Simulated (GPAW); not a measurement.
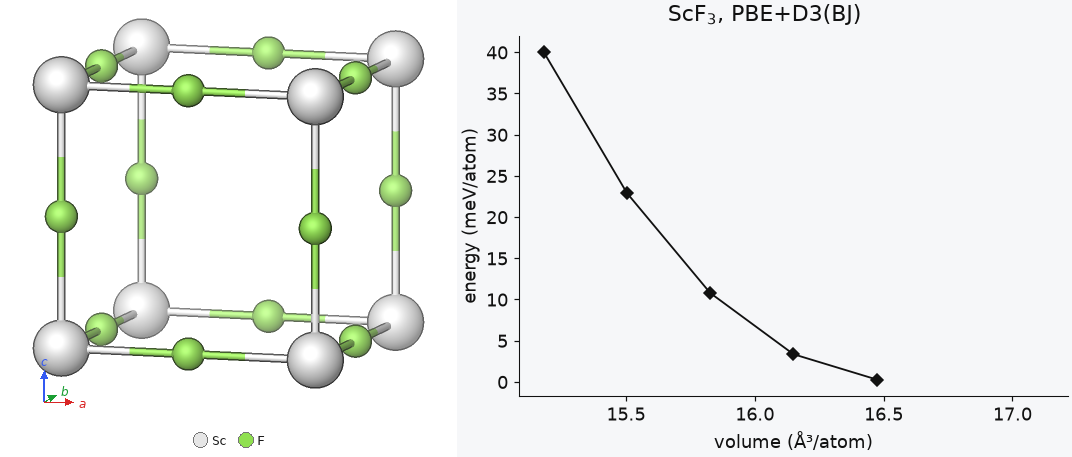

The plot gives the computed energy against volume for ScF₃, space group Pm-3m (No. 221). The conventional cell is drawn beside the plot.

Cell as given: a = 4.012 Å, b = 4.012 Å, c = 4.012 Å, α = 90.00°, β = 90.00°, γ = 90.00°; 4 atoms.

Computed with GPAW 26.7.0: PAW DFT in plane waves, on a grid or in atomic orbitals, no spin polarisation; energies at scaled volumes of the given cell, shape and fractions fixed, counted from the fit's minimum, third-order Birch-Murnaghan fit. Level: PBE with D3(BJ).

| setting | value |
| --- | --- |
| k mesh | 6×6×6 |
| occupations | Fermi–Dirac |
| smearing width | 0.05 eV |
| potentials | GPAW PAW data sets (gpaw data 1.2.1) |
| wave cutoff | 800 eV |
| program settings | basis pw |

The points at volume 16.80 Å³/atom and 17.12 Å³/atom are left out of the plot. What values does the calculation give there?

```csv
volume (Å³/atom),energy (meV/atom)
16.80,0.76
17.12,4.81
```

The PBE+D3(BJ) equation of state behind this (4 atoms in its input) needed 3.4 min on one thread of Arm Neoverse V2. The host was shared with other jobs.
